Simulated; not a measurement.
# GaP: how well the lattice conducts heat

GaP (space group F4̄3m, No. 216), with a = 5.451 Å. r²SCAN force constants from the program, at the computed lattice constants; third-order terms from a 3 × 3 × 3 supercell, between atoms up to 4.7 Å apart, 19 × 19 × 19 phonon wavevectors.

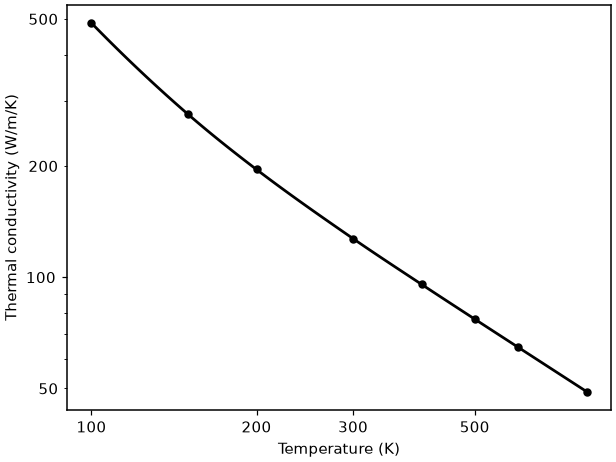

At 300 K the lattice conducts 130 W/m/K. From 300 K up the conductivity falls as T to the power −0.97, close to the 1/T that scattering between three phonons gives. Three-phonon scattering and scattering by natural isotopes are included, solved beyond the relaxation-time approximation. Four-phonon processes, which would lower the values, aren't included, nor are surfaces and defects, which limit real samples at low temperature.

Run time: 3.7 min on 1 × NVIDIA GB200 (shared by up to 2 runs) with 18 threads of Arm Neoverse V2, shared host (finite-displacement phonons and thermal conductivity, r2SCAN, GaP, 2 atoms in the unit cell, k-mesh 6×6×6, cutoff 500 eV, q-mesh 6×6×6, third-order supercell 3×3×3, dense mesh 19×19×19).
